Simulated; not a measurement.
# Monolayer PbBiIO₂ as photoemission might map it

A single sheet of PbBiIO₂, cut from the crystal (space group I4mm), with relaxed atoms (a = 4.073 Å in the plane). On the left, the states along lines of the zone; on the right, cuts at fixed wave vector, each scaled to its own maximum. Computed with LDA (a plane-wave cutoff of 420 eV and 6 × 6 × 1 k-points). Zero is the highest filled state on the path.

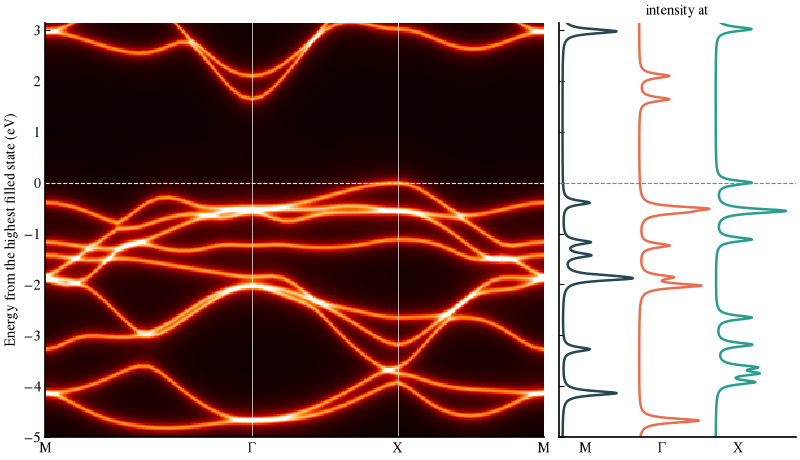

## Questions

1. At which energies does the curve at X peak, counting down from zero?
2. Is this a metal or does it have a gap?

## Answers

1. At 0.00 and −0.56 eV (and deeper ones).
2. The highest filled state on the path lies at X, the lowest empty one at Γ: an indirect gap of 1.64 eV, with 2.15 eV for the smallest vertical step, at Γ. The layer is polar: the vacuum levels on its two sides differ by 2.2 eV, and that field shifts the states of one face against those of the other.

For this picture levels are drawn 100 meV wide (full width at half height), and joined by number between the computed points, so a crossing can look like a narrow gap; bright means much weight. Kohn–Sham levels stand in for the energies that photoemission would measure, and matrix elements, which fade or hide some bands in a real spectrum, are left out. Photoemission itself sees only the part below zero. Whether PbBiIO₂ takes this crystal structure at room conditions isn't tested here. Gaps from this functional are too small as a rule. Spin–orbit coupling is left out. It splits the 6p states of Bi and Pb by over 1 eV, so the real states there look different.

Cost of the run (SCF, states at listed k-points, fields at the nuclei and DOS, LDA, BiPbIO2, 5 atoms, k-mesh 6×6×1, cutoff 420 eV): 37 s of wall time on 2 threads of Arm Neoverse V2, shared host.
